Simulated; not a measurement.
**Single-point calculation of Mg$_{6}$ZrCd**

The run: single-point calculation of Mg$_{6}$ZrCd (P1, 8 atoms in the cell). Method and program: DFT PBE, scalar-relativistic, plane waves, PAW, no spin polarisation.

The structure derives from a Materials Project entry. Figures and captions count atoms from 1; the log counts them from 0 in places.

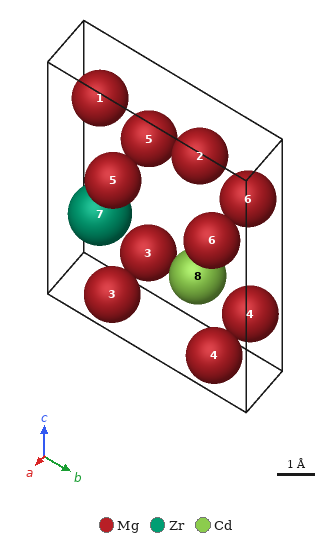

The structure (spheres-only view of the cell of the calculation, seen slightly off an axis; atoms are numbered from 1 in the order of the input).

## Input file
```yaml
crystal:
  lattice:
    - [-5.03822, 0.0, 0.0]
    - [0.0, -6.2936, 0.0]
    - [0.0, 3.1468, 5.6489685]
  atoms:
    - { symbol: Mg, position: [0.5, 0.172974, 0.843104] }
    - { symbol: Mg, position: [0.4702275804, 0.67013, 0.843104] }
    - { symbol: Mg, position: [0.0, 0.3253, 0.163924] }
    - { symbol: Mg, position: [0.0, 0.838624, 0.163924] }
    - { symbol: Mg, position: [0.0, 0.329159, 0.658318] }
    - { symbol: Mg, position: [0.0, 0.827074, 0.654148] }
    - { symbol: Zr, position: [0.5, 0.172299, 0.344598] }
    - { symbol: Cd, position: [0.5, 0.664438, 0.328876] }
basis:
  ecutwfc: 420
  fft_grid_basis: typed
kpoints:
  mp_grid: { grid: [8, 6, 6] }
hamiltonian:
  xc: pbe
  pseudopotentials: { kind: paw }
scf:
  occupations: { method: gaussian, width: 0.05 }
output:
  forces: true
  stress: true
  eigenvalues: true
  bader: true
  write_density: true
  volumetric_format: npy
```

Run on 2 threads of Arm Neoverse N1, 98 GiB of memory available, shared host.

Launch command:
```bash
dft run input.yaml --threads 2 --pin off --max-ram 4096MiB --backend cpu --events-out ev --progress --plain --runs-dir out
```

## Output
```
Engine: dft, aarch64-unknown-linux-gnu
Pseudopotentials: kind: paw
Pseudopotential: Mg, paw, valence charge 10, recommended cutoff 420 eV (normal), Mg.paw
Pseudopotential: Zr, paw, valence charge 12, recommended cutoff 420 eV (normal), Zr.paw
Pseudopotential: Cd, paw, valence charge 20, recommended cutoff 420 eV (normal), Cd.paw
Functional definition: PBE
  parameter kappa = 0.804
  parameter beta = 0.06672455060314922
  exchange = pbe_x(kappa = kappa, mu = beta*pi^2/3)
  correlation = pbe_c(beta = beta)
Crystal: 8 atoms, lattice volume = 179.121 Å³
Basis set: ecut = 420 eV, 3517 PW (Γ), exchange–correlation on 72×90×90 points (8 copies of the dense FFT grid, shifted against one another)
Bands: 56, of which v1, the nominal top of the filled ones, is band 46 counted from 1 (45 counted from 0)
Symmetry: 1 space group operations
Space group: P1 (ITA 1), of the structure as read, at distance tolerance 5.6e-5 Å
k-points: 148 of 288 (time reversal used)
Non-local potential: Mg, projectors of the file, l = 0: 3, l = 1: 2, l = 2: 1
Non-local potential: Zr, projectors of the file, l = 0: 3, l = 1: 2, l = 2: 2, l = 3: 2
Non-local potential: Cd, projectors of the file, l = 0: 3, l = 1: 2, l = 2: 2, l = 3: 1
PAW form: soft (Blöchl's): semilocal exchange-correlation on the pseudo side does not see the compensation charge
PAW one-centre angular grid: Mg, 110 points (default); XC on 64 Gauss nodes
PAW one-centre angular grid: Zr, 590 points (default); XC on 64 Gauss nodes
PAW one-centre angular grid: Cd, 590 points (default); XC on 64 Gauss nodes
Initial density: superposition of atomic densities (neutral atoms: chi_scale 0, normalization atom), corrected by the library's trained network
Initial wavefunctions: pseudopotential atomic-orbital guess
Functional: x = pbe(κ = 0.804, μ = 0.2195149727645171), c = pbe(β = 0.06672455060314922)
SCF iter   1: F=—  HF=-23980.966875 eV  |F-HF|=—  |Δ(HF+E_count)|=         —  Δρ=3.16e-3  dr2=6.85e-2  ethr=1.77e-3  ⟨swp⟩=7.4  Hψ=31240  notcnv=0  defer=45
preconditioner: auto → Kerker (q_TF=auto, 2.442 Å⁻¹)  [metal: Δε(μ)=0.022 eV  Ē_g=6.894 eV  σ=0.050 eV  W_gap=0.24  n_scr=44 (ndim 8)  ℏωp=14.7 eV  f_vac=0.000  D(μ)=5.21/eV (n_scr^D=32)]
SCF iter   2: F=—  HF=-23980.957189 eV  |F-HF|=—  |Δ(HF+E_count)|=   9.69e-3  Δρ=1.25e-3  dr2=6.44e-3  ethr=7.45e-5  ⟨swp⟩=2.0  Hψ=12267  notcnv=0  defer=239
SCF iter   3: F=—  HF=-23980.956472 eV  |F-HF|=—  |Δ(HF+E_count)|=   7.17e-4  Δρ=5.88e-4  dr2=1.31e-3  ethr=6.99e-6  ⟨swp⟩=1.8  Hψ=8119  notcnv=0  defer=239
SCF iter   4: F=—  HF=-23980.956275 eV  |F-HF|=—  |Δ(HF+E_count)|=   1.97e-4  Δρ=1.20e-4  dr2=5.95e-5  ethr=1.43e-6  ⟨swp⟩=2.0  Hψ=11971  notcnv=0  defer=239
SCF iter   5: F=—  HF=-23980.956177 eV  |F-HF|=—  |Δ(HF+E_count)|=   9.75e-5  Δρ=5.37e-5  dr2=6.84e-6  ethr=6.47e-8  ⟨swp⟩=2.0  Hψ=9823  notcnv=0  defer=239
SCF iter   6: F=—  HF=-23980.956176 eV  |F-HF|=—  |Δ(HF+E_count)|=   1.58e-6  Δρ=1.63e-5  dr2=9.87e-7  ethr=7.43e-9  ⟨swp⟩=2.1  Hψ=13198  notcnv=0  defer=239
SCF iter   7: F=-23980.956176 eV  HF=-23980.956176 eV  |F-HF|=2.20e-8  |Δ(HF+E_count)|=   1.58e-7  Δρ=4.38e-6  dr2=4.40e-8  ethr=1.09e-10  ⟨swp⟩=8.3  Hψ=38554  notcnv=0
SCF 1 converged in 7 iterations: F = -23980.956176 eV  dr2 = 4.40e-8
  greatest PAW one-centre occupation: 1.000 electrons in one spin orbital (limit 2), on the Cd atom at site 7 (counted from 0), in its partial waves of l = 0
SCF converged after 7 iterations
Free energy (F): -23980.956176 eV
Harris-Foulkes:  -23980.956176 eV  (|F-HF|=2.20e-8)
Internal energy: -23980.948808 eV  (E = F + TS)
E sigma→0 (E₀):  -23980.952492 eV
Entropy (-TS):   -0.007367 eV (-0.921 meV/atom)
Fermi energy:    7.793077 eV
--- Per-component energies (eV) ---
  E_band       = -2697.682395
  E_kinetic    = 1285.396276
  E_local      = -13932.929378  (includes V_loc(G=0)·N_el)
  E_nonlocal   = 685.917948
  E_hartree    = 5340.899412
  E_xc         = -509.479017
  E_vxc        = -633.318782  (∫ρ·V_xc dr)
  E_paw        = -8789.246511  (= ΣΔE_a)
  E_vpaw       = -784.549415  (= ΣTr[D̂ρ^β])
  E_aug_tail   = 0.000019  (compensation charges beyond the density's cutoff)
  E_ewald      = -8061.507557
  E_smearing   = -0.007367  (= −TS)
  E_closure    = -0.000000  (closes the sum)
  Σ components = -23980.956176   (vs F -23980.956176, Δ=0.00e0)
--- Forces (eV/Å), atoms counted from 1 ---
  atom   1  Mg    -0.01522737     0.00322066    -0.01596790
  atom   2  Mg    -0.54944892    -0.00302655    -0.01575795
  atom   3  Mg     0.00120296     0.00124317    -0.01184634
  atom   4  Mg     0.19080704    -0.00198807     0.01679336
  atom   5  Mg     0.15397362     0.02071825     0.03018837
  atom   6  Mg     0.16443653    -0.01934038    -0.04838911
  atom   7  Zr     0.06312302     0.00031803     0.02661949
  atom   8  Cd    -0.00887321    -0.00114750     0.01839771
  max |Σ_I F_I| component: 3.76e-5 eV/Å
--- Stress (GPa, compression-positive) ---
       -0.275140      -0.030992       0.010656
       -0.030992       0.007866      -0.003658
        0.010656      -0.003658      -0.032955
  P = ⅓ Tr σ = -0.1001 GPa (-1.001 kbar)
--- Band table (eV; the first three rows and the last of 148) ---
  k-point 0: bands = ["-94.7989", "-68.4738", "-67.9115", "-67.9099", "-67.7959", "-67.7938", "-67.7126", "-55.8583", "-55.8502", "-55.7963", "-41.2747", "-35.2316", "-35.2273", "-35.2247", "-34.6842", "-34.6747", "-34.6736", "-34.6605", "-34.6502", "-34.6482", "-34.5790", "-34.5650", "-34.5633", "-34.5599", "-34.5149", "-34.5080", "-34.4793", "-34.4722", "-34.4465", "-19.3840", "-19.2880", "-19.2360", "-0.7588", "-0.7049", "-0.6923", "-0.6598", "-0.6540", "0.8058", "4.7353", "5.3679", "5.5905", "5.6047", "6.1042", "6.1242", "6.6211", "7.3300", "7.8617", "8.1525", "9.2963", "9.5293", "10.4195", "10.5758", "10.8678", "11.4619", "11.5344", "11.8193"]
  k-point 1: bands = ["-94.7989", "-68.4738", "-67.9115", "-67.9099", "-67.7959", "-67.7938", "-67.7126", "-55.8583", "-55.8502", "-55.7963", "-41.2747", "-35.2315", "-35.2273", "-35.2247", "-34.6842", "-34.6747", "-34.6735", "-34.6605", "-34.6502", "-34.6482", "-34.5790", "-34.5650", "-34.5633", "-34.5599", "-34.5149", "-34.5080", "-34.4794", "-34.4723", "-34.4465", "-19.3840", "-19.2880", "-19.2362", "-0.7579", "-0.7046", "-0.6930", "-0.6568", "-0.6540", "0.9416", "3.9804", "4.9037", "5.2692", "6.1839", "6.5774", "6.6676", "6.7240", "7.7453", "7.8928", "8.1059", "9.3082", "9.4544", "10.0689", "10.1016", "11.0434", "11.3339", "11.5418", "11.6141"]
  k-point 2: bands = ["-94.7989", "-68.4738", "-67.9115", "-67.9099", "-67.7959", "-67.7938", "-67.7126", "-55.8583", "-55.8502", "-55.7963", "-41.2747", "-35.2315", "-35.2273", "-35.2247", "-34.6842", "-34.6747", "-34.6734", "-34.6605", "-34.6502", "-34.6482", "-34.5790", "-34.5650", "-34.5633", "-34.5599", "-34.5148", "-34.5080", "-34.4794", "-34.4725", "-34.4465", "-19.3840", "-19.2882", "-19.2366", "-0.7562", "-0.7042", "-0.6943", "-0.6545", "-0.6506", "1.3422", "2.9397", "4.5445", "4.9577", "6.5343", "6.7816", "7.2585", "7.8572", "7.9475", "8.0218", "8.3182", "8.9923", "9.3031", "9.7938", "10.3151", "10.8792", "11.0581", "11.0680", "11.4577"]
  k-point 147: bands = ["-94.7989", "-68.4738", "-67.9112", "-67.9102", "-67.7957", "-67.7939", "-67.7126", "-55.8584", "-55.8502", "-55.7963", "-41.2746", "-35.2315", "-35.2272", "-35.2247", "-34.6790", "-34.6765", "-34.6711", "-34.6669", "-34.6492", "-34.6486", "-34.5724", "-34.5708", "-34.5632", "-34.5607", "-34.5127", "-34.5106", "-34.4796", "-34.4724", "-34.4463", "-19.3884", "-19.2897", "-19.2359", "-0.7189", "-0.6986", "-0.6721", "-0.6438", "-0.6389", "3.2245", "3.3841", "3.8090", "4.0352", "5.3506", "5.9243", "6.1557", "6.1746", "7.6523", "8.3998", "8.4229", "8.7683", "9.5014", "10.4351", "10.9107", "11.1381", "11.5503", "11.8904", "12.2043"]
--- Bader charges: 8 sites ---
  site symbol  charge [e]  shift [e] shared [e]
     0     Mg      0.7682     0.0002     0.7682
     1     Mg      0.6825     0.0003     0.6825
     2     Mg      0.8391     0.0001     0.7158
     3     Mg      0.8582     0.0001     0.7333
     4     Mg      0.5824     0.0000     0.4506
     5     Mg      0.6745     0.0000     0.6721
     6     Zr     -1.9377     0.0005    -2.0230
     7     Cd     -1.9993     0.0001    -1.9994
  maxima off the nuclei: 1, with 0.4678 electrons
  on the straight line to a nucleus their density falls by 6.0e-3 of itself; PAW files or a low cutoff
  can make one that falls by little (a run on other files and one at a higher cutoff tell): if they did, read the shared
  charge, to which what the maxima have on the atom's side is counted
  estimated error of the sums over rays = 8.6e-4 e
```

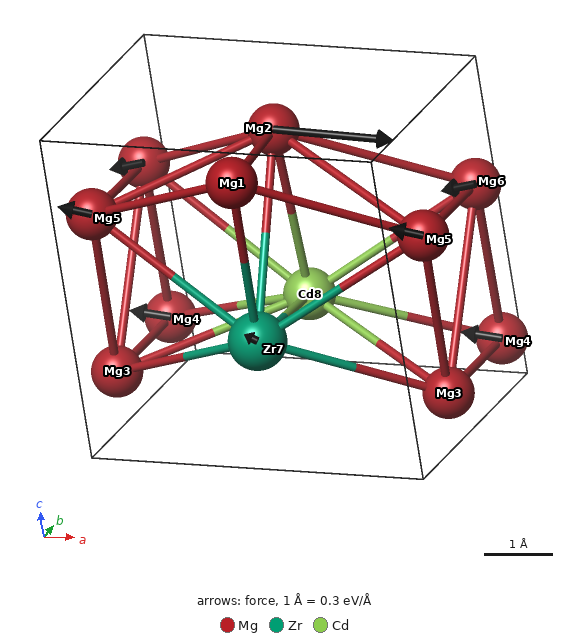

Forces on the atoms as black arrows (ball-and-stick view of the cell of the calculation, seen slightly off an axis; atoms are numbered from 1 in the order of the input); the smallest are left out. The largest act on Mg2 (0.55 eV/Å); Mg4 (0.19 eV/Å); Mg6 (0.17 eV/Å). The geometry is not a stationary point of this energy.

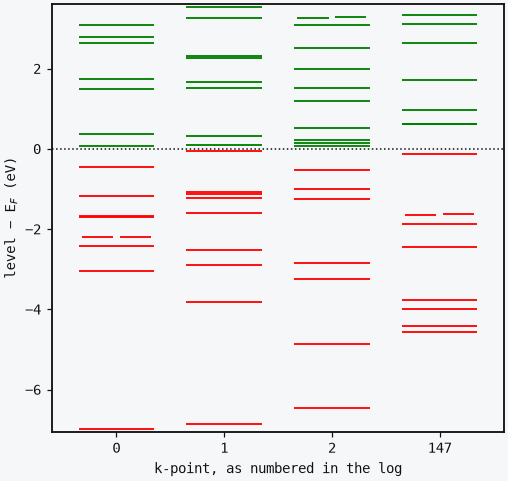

Kohn–Sham levels near the Fermi level (dotted) at the few k-points that the log prints; levels within 0.02 eV of each other stand side by side. The system is metallic on the full mesh.

## Results in brief

```csv
quantity,value
outcome,converged
space group (tolerance 0.01 Å),P1 (1)
electrons treated,92
free energy,−23980.9562 eV
Fermi energy,7.793 eV
gap on the k-point mesh,none (metallic)
pressure,−0.10 GPa
largest force (length of the vector),0.550 eV/Å
wall time,3 min (CPU time 6 min)
peak memory,1.1 GiB
```
